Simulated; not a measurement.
Below: the magnon branches of EuCuAs, space group P6_3/mmc.

Level of theory: PBE with U = 6 eV on Eu f; plane-wave spin-polarised DFT, collinear, PAW, exchange couplings from one run's states; PAW set soft_1. Run with cutoff 420 eV, 8×8×4 k-mesh, Fermi-Dirac occupations, smearing width 0.05 eV, search for lower states off, 10×10×4 mesh for the sums, bands up to c153, PAW set soft 1, starting moments 6.9 6.9 0 0 0 0 μB. The run is spin-polarised, with a total moment of 14.05 μB a cell. The program's warnings: filled band counts differ across k points and stability check not made. Functional: PBE with U = 6 eV on Eu f. The state is ferromagnetic and need not be the lowest. Couplings at constrained moments. Couplings of f moments are uncertain: rigid ones can be several times the constrained ones, and both can miss. The cell is a computed entry of a database, at its computed volume; whether it is the phase that this substance takes at low temperature was not checked, so the results belong to this structure alone. The program's own search for lower states was off in the run that this rests on.

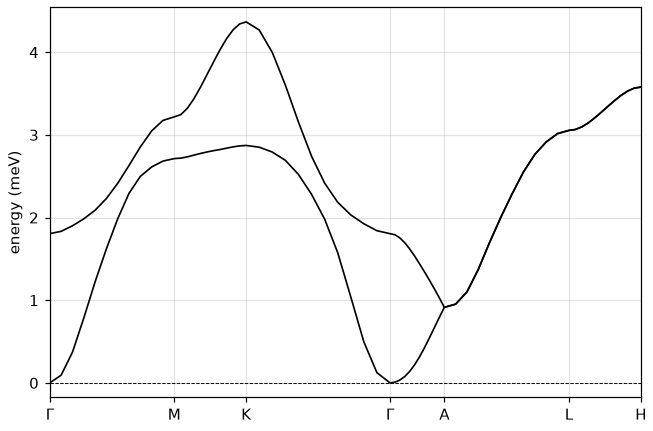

Magnon branches along the path.

Q: Describe the result.

Without anisotropy a common turn of all spins costs nothing, so the lowest branch starts at zero at Γ. It rises as q², as in a ferromagnet. The highest branch reaches 4.37 meV on this path, at K. No branch goes negative on this path.

Cost of the run (SCF, exchange couplings and bands, from a saved state, PBE+U, spin-polarised, EuCuAs, 6 atoms, k-mesh 8×8×4, cutoff 420 eV): 10 min of wall time on 4 threads of Arm Neoverse V2, shared host. The earlier runs whose files it reads are not counted.

[Hosts, paths, dates, database ids (printed as entryN), source tags and the programs' standing remarks are cut or masked in the printed files.]

[Where a cell is said to come from a database of computed structures, the database is the Materials Project.]
